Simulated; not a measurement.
# A wrong correction and its price: Br_i in LiBr

A Br interstitial, placed in a void with 8 neighbours (Br_i) in LiBr (Fm3̄m), in a supercell of 54 atoms. The total energies were computed with PBEsol. The same total energies are turned into formation energies twice: with the image charges screened by the host's static dielectric constant, and with the electronic dielectric constant.

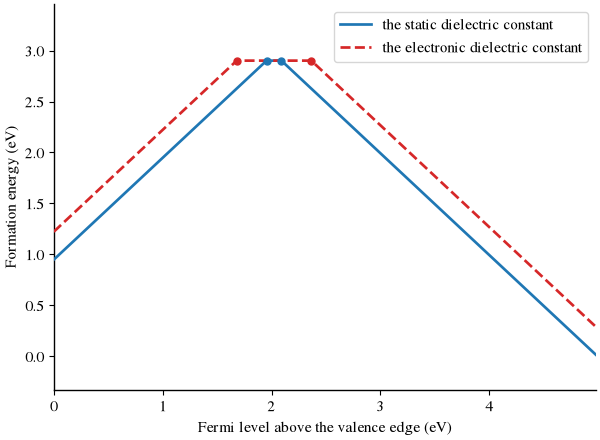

```
charge state  static dielectric constant (eV)  the electronic dielectric constant (eV)  difference (eV)
          +1                             0.95                                     1.22             0.27
           0                             2.90                                     2.90             0.00
          −1                             4.99                                     5.27             0.27
```

The ions were relaxed, so their share of the screening is missing; the state −1 shifts up by 0.27 eV, while the neutral one stays. ε(+1/0) moves from 1.95 to 1.68 eV above the valence edge. Energies are for the Fermi level at the valence edge, with pure elements as references.

Measured cost of this study's runs, whether or not they are used above, all on 4 threads of Arm Neoverse N1, shared host:

| run | level | formula | atoms | charge | k-mesh | cutoff | runs | wall time |
| --- | --- | --- | --- | --- | --- | --- | --- | --- |
| relaxation of atoms | PBEsol | Li27Br28 | 55 | -1 | 1×1×1 | 420 eV | 1 | 1.7 min |
| relaxation of atoms | PBEsol, spin-polarised | Li27Br28 | 55 | 0 | 1×1×1 | 420 eV | 1 | 4.9 min |
| relaxation of atoms | PBEsol | Li27Br28 | 55 | +1 | 1×1×1 | 420 eV | 1 | 4.3 min |
| relaxation of atoms | PBEsol, spin-polarised | Li27Br28 | 55 | +1 | 1×1×1 | 420 eV | 1 | 7.5 min |
| SCF | PBEsol | LiBr | 54 | 0 | 1×1×1 | 420 eV | 1 | 13 s |
| SCF and bands | PBEsol | LiBr | 2 | 0 | 9×9×9 | 420 eV | 2 | 1.3 s each |
| SCF, from a saved state | PBEsol | Li27Br28 | 55 | -1 | 2×2×2 | 420 eV | 1 | 1.9 min |
| SCF, from a saved state | PBEsol, spin-polarised | Li27Br28 | 55 | 0 | 2×2×2 | 420 eV | 3 | 3.8 to 4.1 min each |
| SCF and fields at the nuclei, from a saved state | PBEsol, spin-polarised | Li27Br28 | 55 | 0 | 2×2×2 | 420 eV | 1 | 4.2 min |
| SCF, from a saved state | PBEsol | Li27Br28 | 55 | +1 | 2×2×2 | 420 eV | 1 | 1.8 min |
| SCF and fields at the nuclei, from a saved state | PBEsol, spin-polarised | Li27Br28 | 55 | +1 | 2×2×2 | 420 eV | 1 | 4.2 min |
| SCF | PBEsol | LiBr | 54 | 0 | 2×2×2 | 420 eV | 1 | 23 s |
| place-levels (post-processing) | PBEsol | Li27Br28 | 55 | 0 | – | – | 1 | 0.85 s |
| place-levels (post-processing) (altered settings) | PBEsol | Li27Br28 | 55 | 0 | – | – | 1 | 0.88 s |

Each time is that of one step. Some steps read the files of earlier runs, which need not all be listed here.
